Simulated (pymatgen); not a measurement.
# NaVCdO₄ seen with X-rays and with neutrons

NaVCdO₄ in the orthorhombic space group Cmcm; a = 5.788 Å, b = 9.125 Å and c = 6.990 Å. Both patterns were computed from this one structure by kinematic theory, for Co Kα₁ radiation (1.7890 Å) and neutrons of 1.5402 Å (nuclear scattering alone). The axis d doesn’t depend on the wavelength, so lines of the same planes stand at the same place.

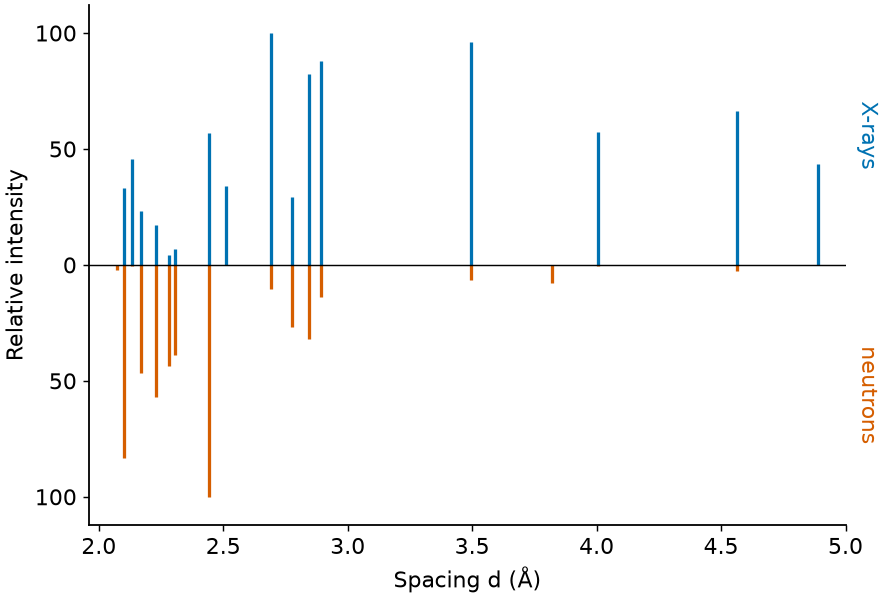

In the range that both cover, (130) (d = 2.692 Å) is the strongest line with X-rays and (220) (d = 2.444 Å) with neutrons. (113) goes from 33 % with X-rays to 83 % with neutrons. (002) goes from 96 % with X-rays to 7 % with neutrons. X-rays scatter from electrons, so Cd with 48 of them outweighs O with 8, and the atoms' scattering falls off towards small d. Neutrons scatter from nuclei, without such a fall-off, and with scattering lengths that have nothing to do with the number of electrons: 4.9 fm for Cd, −0.4 fm for V, 3.6 fm for Na and 5.8 fm for O. The negative sign of V means a phase opposite to that of the other nuclei. The X-ray pattern was computed with B factors of 1.2 to 1.7 Å², the neutron pattern with B factors of 1.1 to 1.7 Å². Both patterns are scaled to their strongest line in the range shown; lines under about 0.5 % are missing.

What the underlying runs cost (pymatgen, NaVCdO4), all on 1 thread of Intel Xeon 6975P-C (Granite Rapids), shared host:

| run | wall time |
| --- | --- |
| X-ray powder pattern | 1.4 s |
| neutron powder pattern | 2.7 s |
